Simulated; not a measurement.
Molecular dynamics, with input and output: C3H7BSi (part 1 of 2)

- system: C3H7BSi
- method: RKS revPBE/def2-SVP

The geometry comes from this level: PBE0-D4/def2-TZVP. Figures and captions count atoms from 1; the log counts them from 0 in places.

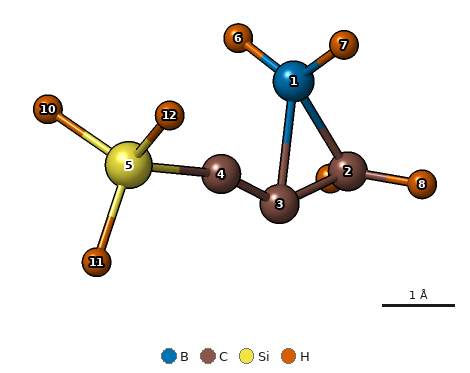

Figure 1. The structure as given in the input (ball-and-stick view, seen at a tilt; atoms are numbered from 1 in the order of the input). Bond lengths as drawn: B–C 1.69 to 1.73 Å, B–H 1.20 Å, C–C 1.24 to 1.40 Å, C–H 1.09 Å, C–Si 1.83 Å and H–Si 1.48 Å.

The input:
```yaml
crystal:
  periodic: [false, false, false]
  atoms:
    - {symbol: B, position_ang: [-0.812609, 0.565910, 0.828663]}
    - {symbol: C, position_ang: [-0.623448, -0.746362, 1.875298]}
    - {symbol: C, position_ang: [0.131653, -0.879693, 0.701468]}
    - {symbol: C, position_ang: [0.382498, -0.284336, -0.359156]}
    - {symbol: Si, position_ang: [1.043362, 0.185723, -1.999350]}
    - {symbol: H, position_ang: [-0.254591, 1.551667, 1.210668]}
    - {symbol: H, position_ang: [-1.874307, 0.575347, 0.279370]}
    - {symbol: H, position_ang: [-1.479995, -1.403765, 1.983595]}
    - {symbol: H, position_ang: [-0.074149, -0.556664, 2.791736]}
    - {symbol: H, position_ang: [1.781871, 1.462570, -1.859240]}
    - {symbol: H, position_ang: [1.951359, -0.881247, -2.486391]}
    - {symbol: H, position_ang: [-0.094745, 0.355653, -2.932662]}
basis:
  gaussian: {orbitals: def2-SVP}
hamiltonian: {xc: {name: revPBE}}
md: {timestep: 1 fs, n_steps: 30, ensemble: nvt_langevin, temperature: 1000, initial_velocities: maxwell_boltzmann, friction: 0.01, seed: 249}
```

Command:
```bash
dft run in.yaml --threads 4 --pin off --events-out ev --progress --plain --max-ram 10444MiB
```

The program's output:
```
Functional definition: revPBE
  name "revPBE"
  cite "Zhang & Yang, Phys. Rev. Lett. 80, 890 (1998) doi:10.1103/PhysRevLett.80.890"
  cite "Perdew, Burke & Ernzerhof, Phys. Rev. Lett. 77, 3865 (1996) doi:10.1103/PhysRevLett.77.3865"
  parameter kappa = 1.245
  parameter beta = 0.06672455060314922
  exchange = pbe_x(kappa = kappa, mu = beta*pi^2/3)
  correlation = pbe_c(beta = beta)
1230 factors; their error is unknown
mean field evaluation 1: about -11761.5076 eV, gradient 4.9e1 eV
mean field evaluation 2: about -11753.8341 eV, gradient 7.1e1 eV
mean field evaluation 4: about -11768.2762 eV, gradient 1.2e1 eV
mean field evaluation 8: about -11768.6541 eV, gradient 1.6e-1 eV
mean field evaluation 16: about -11768.5907 eV, gradient 1.8e-4 eV
mean field -11768.59070587 eV, -432.4877314034 hartree, gradient 3.2e-5 eV, S^2 0.000000; 0 other end points of the search recorded, 0 dependent functions left out
the calculation of the forces begins
reference -11768.59075617 eV, -432.4877332521 hartree; 22, 22 occupied and 87, 87 virtual orbitals, 1230 factors
md step     0: t =     0.00 fs  T =   916.7 K  F+E_penalty+E_count = -11768.59070587 eV  E_kin = 1.421860 eV  (28 SCF iters)
these checks for a lower state are left out or cut short: starts, cluster_reference, orbital_swaps, neighbouring_geometries, increment
1230 factors; their error is unknown
mean field -11768.55903660 eV, -432.4865675793 hartree, gradient 2.3e-5 eV, S^2 0.000000; 0 other end points of the search recorded, 0 dependent functions left out
the calculation of the forces begins
reference -11768.55908715 eV, -432.4865694368 hartree; 22, 22 occupied and 87, 87 virtual orbitals, 1230 factors
md step     1: t =     1.00 fs  T =   823.4 K  F+E_penalty+E_count = -11768.55903660 eV  E_kin = 1.277136 eV  (31 SCF iters)
[... from here on the SCF iterations and repeated set-up lines of each step are left out, up to the last step ...]
md step     2: t =     2.00 fs  T =   719.5 K  F+E_penalty+E_count = -11768.42490963 eV  E_kin = 1.116020 eV  (31 SCF iters)
md step     3: t =     3.00 fs  T =   581.8 K  F+E_penalty+E_count = -11768.25421254 eV  E_kin = 0.902373 eV  (31 SCF iters)
md step     4: t =     4.00 fs  T =   483.6 K  F+E_penalty+E_count = -11768.10789832 eV  E_kin = 0.750122 eV  (31 SCF iters)
md step     5: t =     5.00 fs  T =   420.4 K  F+E_penalty+E_count = -11768.02607872 eV  E_kin = 0.652074 eV  (31 SCF iters)
md step     6: t =     6.00 fs  T =   485.1 K  F+E_penalty+E_count = -11768.03049593 eV  E_kin = 0.752414 eV  (31 SCF iters)
md step     7: t =     7.00 fs  T =   537.4 K  F+E_penalty+E_count = -11768.07128743 eV  E_kin = 0.833581 eV  (31 SCF iters)
md step     8: t =     8.00 fs  T =   476.1 K  F+E_penalty+E_count = -11768.06459456 eV  E_kin = 0.738489 eV  (31 SCF iters)
md step     9: t =     9.00 fs  T =   467.2 K  F+E_penalty+E_count = -11768.00851996 eV  E_kin = 0.724709 eV  (31 SCF iters)
md step    10: t =    10.00 fs  T =   442.9 K  F+E_penalty+E_count = -11767.98299683 eV  E_kin = 0.686982 eV  (32 SCF iters)
md step    11: t =    11.00 fs  T =   405.9 K  F+E_penalty+E_count = -11768.03338309 eV  E_kin = 0.629563 eV  (32 SCF iters)
md step    12: t =    12.00 fs  T =   494.8 K  F+E_penalty+E_count = -11768.10631796 eV  E_kin = 0.767423 eV  (31 SCF iters)
md step    13: t =    13.00 fs  T =   538.0 K  F+E_penalty+E_count = -11768.15647221 eV  E_kin = 0.834534 eV  (31 SCF iters)
md step    14: t =    14.00 fs  T =   576.3 K  F+E_penalty+E_count = -11768.17999011 eV  E_kin = 0.893971 eV  (31 SCF iters)
md step    15: t =    15.00 fs  T =   596.6 K  F+E_penalty+E_count = -11768.20078901 eV  E_kin = 0.925387 eV  (31 SCF iters)
md step    16: t =    16.00 fs  T =   674.8 K  F+E_penalty+E_count = -11768.23599056 eV  E_kin = 1.046710 eV  (31 SCF iters)
md step    17: t =    17.00 fs  T =   696.3 K  F+E_penalty+E_count = -11768.27269205 eV  E_kin = 1.079999 eV  (31 SCF iters)
md step    18: t =    18.00 fs  T =   656.7 K  F+E_penalty+E_count = -11768.26560363 eV  E_kin = 1.018659 eV  (31 SCF iters)
md step    19: t =    19.00 fs  T =   634.9 K  F+E_penalty+E_count = -11768.19828917 eV  E_kin = 0.984766 eV  (32 SCF iters)
md step    20: t =    20.00 fs  T =   627.3 K  F+E_penalty+E_count = -11768.16061761 eV  E_kin = 0.972967 eV  (31 SCF iters)
md step    21: t =    21.00 fs  T =   721.9 K  F+E_penalty+E_count = -11768.20052581 eV  E_kin = 1.119814 eV  (31 SCF iters)
md step    22: t =    22.00 fs  T =   723.0 K  F+E_penalty+E_count = -11768.22699204 eV  E_kin = 1.121393 eV  (31 SCF iters)
md step    23: t =    23.00 fs  T =   643.3 K  F+E_penalty+E_count = -11768.12141435 eV  E_kin = 0.997805 eV  (32 SCF iters)
md step    24: t =    24.00 fs  T =   500.8 K  F+E_penalty+E_count = -11767.90124515 eV  E_kin = 0.776756 eV  (33 SCF iters)
md step    25: t =    25.00 fs  T =   382.3 K  F+E_penalty+E_count = -11767.70589101 eV  E_kin = 0.593068 eV  (33 SCF iters)
md step    26: t =    26.00 fs  T =   402.7 K  F+E_penalty+E_count = -11767.64918704 eV  E_kin = 0.624705 eV  (33 SCF iters)
md step    27: t =    27.00 fs  T =   475.2 K  F+E_penalty+E_count = -11767.71095897 eV  E_kin = 0.737019 eV  (33 SCF iters)
md step    28: t =    28.00 fs  T =   507.2 K  F+E_penalty+E_count = -11767.77917709 eV  E_kin = 0.786752 eV  (32 SCF iters)
md step    29: t =    29.00 fs  T =   504.7 K  F+E_penalty+E_count = -11767.74373429 eV  E_kin = 0.782871 eV  (32 SCF iters)
these checks for a lower state are left out or cut short: starts, cluster_reference, orbital_swaps, neighbouring_geometries, increment
1230 factors; their error is unknown
mean field -11767.60817670 eV, -432.4516241225 hartree, gradient 1.0e-5 eV, S^2 0.000000; 0 other end points of the search recorded, 0 dependent functions left out
the calculation of the forces begins
reference -11767.60822802 eV, -432.4516260082 hartree; 22, 22 occupied and 87, 87 virtual orbitals, 1230 factors
1230 factors; their error is unknown
mean field evaluation 256: about -11766.9835 eV, gradient 1.7e1 eV
mean field -11767.60817670 eV, -432.4516241225 hartree, gradient 2.0e-5 eV, S^2 0.000000; 1 other end points of the search recorded, 0 dependent functions left out
the calculation of the forces begins
reference -11767.60822802 eV, -432.4516260082 hartree; 22, 22 occupied and 87, 87 virtual orbitals, 1230 factors
md step    30: t =    30.00 fs  T =   409.4 K  F+E_penalty+E_count = -11767.60817670 eV  E_kin = 0.635089 eV  (31 SCF iters)
```

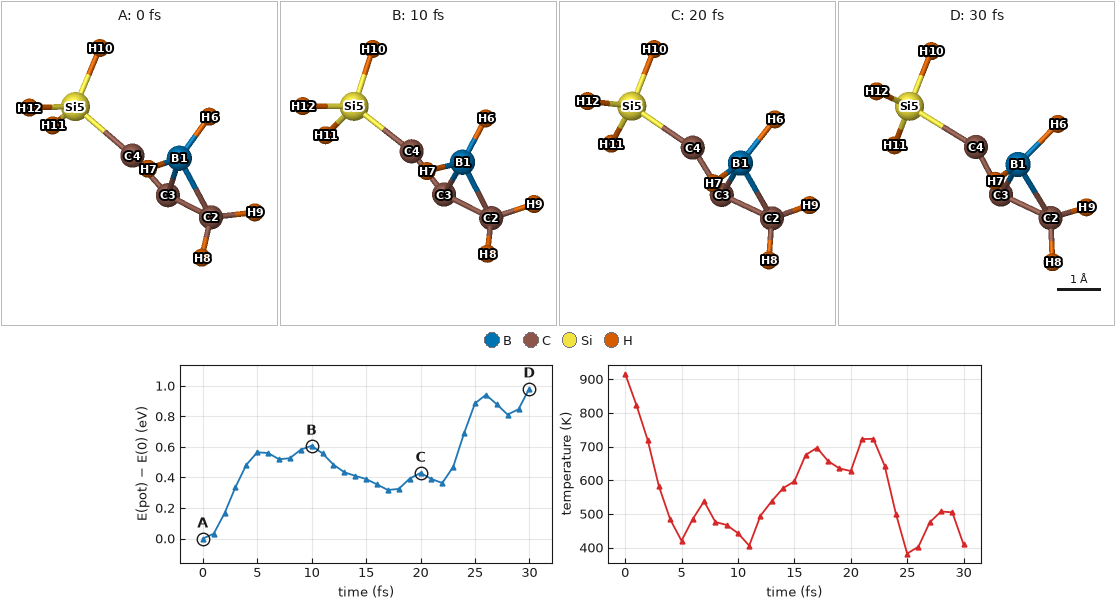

Figure 2. Frames of the molecular dynamics (ball-and-stick, seen at a tilt) above the curves, on which the letters mark them. The trajectory kept here has 31 frames over 30 fs. The temperature starts at 917 K, ranges from 382 to 917 K and averages 572 K over the second half. The potential energy ends 0.983 eV above its first value. After an unweighted best fit of the last frame on the first, the root-mean-square displacement is 0.39 Å.

```
Total energy: -11767.60822802 eV, -432.4516260082 hartree
Atom 0 at    -1.212443     0.587512     0.791505 Å, force     1.622695     1.360461     1.473250 eV/Å
Atom 1 at    -0.635708    -0.715118     1.885324 Å, force    -0.752390     0.011398    -0.168807 eV/Å
Atom 2 at    -0.117048    -0.766403     0.610659 Å, force     0.366475    -1.273526     0.638023 eV/Å
Atom 3 at     0.205229     0.049038    -0.284524 Å, force     0.912724     1.098128    -3.849940 eV/Å
Atom 4 at     1.182031     0.080740    -2.058325 Å, force    -0.905142     1.113220     2.729429 eV/Å
Atom 5 at    -0.655610     1.637298     1.383083 Å, force    -0.962432    -1.160163    -0.911950 eV/Å
Atom 6 at    -2.384031     0.536966     0.410602 Å, force     0.475577    -0.157908    -0.050788 eV/Å
Atom 7 at    -1.256266    -1.497544     2.245949 Å, force    -1.387912    -0.978892     0.293009 eV/Å
Atom 8 at     0.131458    -0.518079     2.598510 Å, force     0.849987     0.841509     1.115903 eV/Å
Atom 9 at     2.299569     1.093464    -1.973524 Å, force    -0.082885    -0.085778    -0.033013 eV/Å
Atom 10 at     1.802276    -1.263368    -2.122498 Å, force    -0.158440    -0.360905    -0.527153 eV/Å
Atom 11 at     0.096413     0.670992    -2.884612 Å, force     0.021743    -0.407544    -0.707963 eV/Å
Dipole moment:     0.362498    -0.356082    -0.247617 e Å
```

Trajectory as extended XYZ (Å, eV, eV/Å), 18 of the 31 frames kept, from step=0 to step=30:
```
12
Properties=species:S:1:pos:R:3:forces:R:3 step=0 time_fs=0.0 energy=-11768.59071 temperature=916.7
B    -0.8126    0.5659    0.8287    0.0925  -0.1065  -0.0491
C    -0.6234   -0.7464    1.8753   -0.1595   0.1111   0.1605
C     0.1317   -0.8797    0.7015   -0.0140  -1.2232   1.3058
C     0.3825   -0.2843   -0.3592    0.3386   0.9011  -1.5333
Si    1.0434    0.1857   -1.9993    0.0491   0.0143  -0.1012
H    -0.2546    1.5517    1.2107    0.2273   0.4467   0.1770
H    -1.8743    0.5753    0.2794   -0.4792   0.0213  -0.2291
H    -1.4800   -1.4038    1.9836   -0.5091  -0.3865   0.1080
H    -0.0741   -0.5567    2.7917    0.2939   0.0974   0.5695
H     1.7819    1.4626   -1.8592    0.1927   0.3217  -0.0001
H     1.9514   -0.8812   -2.4864    0.2313  -0.2492  -0.1467
H    -0.0947    0.3557   -2.9327   -0.2638   0.0519  -0.2614
12
Properties=species:S:1:pos:R:3:forces:R:3 step=2 time_fs=2.0 energy=-11768.42491 temperature=719.5
B    -0.8383    0.5455    0.8543    1.2544   1.8049  -0.0141
C    -0.6079   -0.7486    1.8676   -2.4066  -0.7199   1.1559
C     0.1151   -0.8702    0.6951    0.6041  -1.2730   0.6122
C     0.3750   -0.2581   -0.3586    0.2393   0.6652  -1.2369
Si    1.0567    0.1765   -1.9959    0.0924   0.2705  -1.0201
H    -0.2563    1.6358    1.1820   -0.4974  -1.0055  -0.0658
H    -1.8569    0.5600    0.2771   -1.1069  -0.0017  -0.4436
H    -1.5530   -1.3810    2.0151    1.1445   0.5012  -0.1774
H    -0.1199   -0.4616    2.7883    0.5498  -0.0734   0.6524
H     1.8679    1.4653   -1.9007   -0.2294  -0.3449  -0.0110
H     1.9028   -0.9588   -2.5128    0.1082   0.0703   0.1359
H    -0.0674    0.3230   -3.0255    0.2477   0.1062   0.4127
12
Properties=species:S:1:pos:R:3:forces:R:3 step=4 time_fs=4.0 energy=-11768.10790 temperature=483.6
B    -0.8612    0.5299    0.8749    1.0172   2.8729  -0.7187
C    -0.6016   -0.7533    1.8646   -3.0163  -0.5158   2.6022
C     0.0987   -0.8627    0.6898    1.1468  -1.0557  -0.2053
C     0.3658   -0.2344   -0.3631    0.0077   0.2148  -0.4457
Si    1.0661    0.1662   -1.9908    0.2449   0.1220  -1.9240
H    -0.2834    1.6928    1.1535   -0.7189  -1.6628  -0.0135
H    -1.8719    0.5504    0.2518   -0.8010  -0.0537  -0.1425
H    -1.6040   -1.3480    2.0252    1.8514   0.6500  -0.2572
H    -0.1496   -0.3730    2.8065    0.2443  -0.5731  -0.2285
H     1.9352    1.4424   -1.9359   -0.4509  -0.5616   0.0336
H     1.8819   -1.0159   -2.5354   -0.0569   0.3791   0.4118
H    -0.0408    0.2845   -3.1007    0.5315   0.1840   0.8879
12
Properties=species:S:1:pos:R:3:forces:R:3 step=5 time_fs=5.0 energy=-11768.02608 temperature=420.4
B    -0.8697    0.5239    0.8846    0.4505   3.1331  -1.2313
C    -0.6021   -0.7557    1.8662   -2.8741  -0.2487   2.9320
C     0.0897   -0.8595    0.6868    1.3126  -0.9618  -0.4437
C     0.3608   -0.2241   -0.3659   -0.1042   0.0066  -0.0728
Si    1.0702    0.1607   -1.9894    0.3554  -0.0837  -2.2002
H    -0.3071    1.7018    1.1460   -0.6821  -1.7247   0.0462
H    -1.8930    0.5454    0.2371   -0.3552  -0.0828   0.1801
H    -1.6096   -1.3268    2.0345    1.7823   0.4957  -0.2643
H    -0.1604   -0.3398    2.8118    0.1816  -0.7602  -0.5061
H     1.9646    1.4158   -1.9481   -0.4628  -0.4993   0.0588
H     1.8769   -1.0394   -2.5461   -0.1357   0.4968   0.5294
H    -0.0211    0.2700   -3.1232    0.5316   0.2291   0.9717
12
Properties=species:S:1:pos:R:3:forces:R:3 step=7 time_fs=7.0 energy=-11768.07129 temperature=537.4
B    -0.8884    0.5167    0.9020   -0.7520   2.8022  -2.0866
C    -0.6108   -0.7579    1.8770   -1.3858   0.4967   1.7513
C     0.0759   -0.8549    0.6776    1.1186  -0.9008   0.0558
C     0.3481   -0.2042   -0.3668   -0.0999  -0.1083   0.0265
Si    1.0773    0.1495   -1.9910    0.4502  -0.4731  -2.1846
H    -0.3822    1.6703    1.1416   -0.3032  -1.1769   0.2359
H    -1.9380    0.5282    0.2112    0.3451  -0.1217   0.7028
H    -1.5698   -1.2703    2.0599    0.2574  -0.5216  -0.0906
H    -0.1866   -0.3002    2.7889    0.5598  -0.6148  -0.0007
H     2.0166    1.3512   -1.9690   -0.3805  -0.2563   0.0902
H     1.8526   -1.0806   -2.5481   -0.1428   0.5361   0.6302
H     0.0242    0.2437   -3.1402    0.3330   0.3386   0.8697
```

Run time: the run behind this (12 atoms in its input) needed 36 s of wall time on 4 threads of Arm Neoverse V1. The host was shared, so the time is rough. The program was a development build.
